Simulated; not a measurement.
# Single-point calculation of CH4AlBO

CH4AlBO, computed with RKS B3LYP-D4/def2-TZVPP.

The geometry comes from this level: PBE0-D4/def2-TZVP.

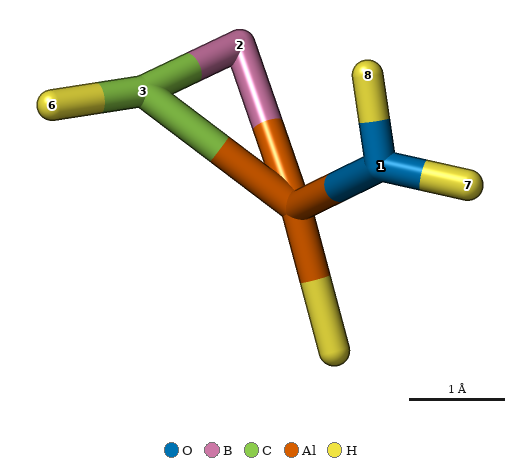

*The structure as given in the input (stick view, seen at a tilt; atoms are numbered from 1 in the order of the input). Sticks mark near contacts.*

Bond lengths as drawn: Al–B 1.95 Å, Al–C 2.05 Å, Al–H 1.58 Å, Al–O 1.99 Å, B–C 1.37 Å, C–H 1.08 Å and H–O 0.96 to 0.97 Å.

Input file
```yaml
crystal:
  periodic: [false, false, false]
  atoms:
    - {symbol: O, position_ang: [-0.044701, -1.392328, 0.205911]}
    - {symbol: B, position_ang: [0.958985, 1.412630, -0.656797]}
    - {symbol: C, position_ang: [0.362260, 1.683221, 0.543003]}
    - {symbol: Al, position_ang: [-0.653568, 0.320435, -0.595567]}
    - {symbol: H, position_ang: [-2.115942, -0.104801, -1.023656]}
    - {symbol: H, position_ang: [0.105640, 2.114377, 1.498069]}
    - {symbol: H, position_ang: [-0.124537, -2.250472, -0.226926]}
    - {symbol: H, position_ang: [0.888986, -1.208942, 0.398447]}
basis:
  gaussian: {orbitals: def2-TZVPP}
hamiltonian: {xc: {name: B3LYP}, dispersion: d4}
```

Machine: 2 threads of Arm Neoverse V1, 23 GiB of memory available, shared host.

Launched with:
```bash
dft run in.yaml --threads 2 --pin off --events-out ev --progress --plain --max-ram 4352MiB
```

What the program printed
```
Functional definition: B3LYP
  name "B3LYP"
  cite "Stephens, Devlin, Chabalowski & Frisch, J. Phys. Chem. 98, 11623 (1994) doi:10.1021/j100096a001"
  cite "Becke, Phys. Rev. A 38, 3098 (1988) doi:10.1103/PhysRevA.38.3098"
  cite "Lee, Yang & Parr, Phys. Rev. B 37, 785 (1988) doi:10.1103/PhysRevB.37.785"
  cite "Vosko, Wilk & Nusair, Can. J. Phys. 58, 1200 (1980) doi:10.1139/p80-159"
  parameter a0 = 0.2
  parameter ax = 0.72
  parameter ac = 0.81
  exchange = (1 - a0 - ax)*slater_x + ax*b88_x + a0*exact_x
  correlation = (1 - ac)*vwn_rpa_c + ac*lyp_c
1029 factors; their error is unknown
mean field evaluation 1: about -10408.8249 eV, gradient 7.9e1 eV
mean field evaluation 2: about -10366.5018 eV, gradient 1.3e2 eV
mean field evaluation 4: about -10421.8252 eV, gradient 1.9e1 eV
mean field evaluation 8: about -10422.5132 eV, gradient 4.2e-2 eV
mean field evaluation 16: about -10422.5235 eV, gradient 1.9e-5 eV
mean field -10422.52347466 eV, -383.0206730536 hartree, gradient 1.9e-5 eV, S^2 0.000000; 0 other end points of the search recorded, 0 dependent functions left out
reference -10422.52373454 eV, -383.0206826042 hartree; 18, 18 occupied and 173, 173 virtual orbitals, 1029 factors
Total energy: -10422.76143292 eV, -383.0294178583 hartree
```

Key numbers

```json
{"quantity": "outcome", "value": "converged"}
{"quantity": "total energy", "value": "−10422.7614 eV"}
{"quantity": "mean-field energy", "value": "−10422.5237 eV"}
{"quantity": "dispersion energy", "value": "−0.2377 eV"}
{"quantity": "SCF solution under orbital rotations", "value": "stable"}
{"quantity": "wall time", "value": "2.7 s (CPU time 5.1 s)"}
{"quantity": "peak memory", "value": "0.39 GiB"}
```
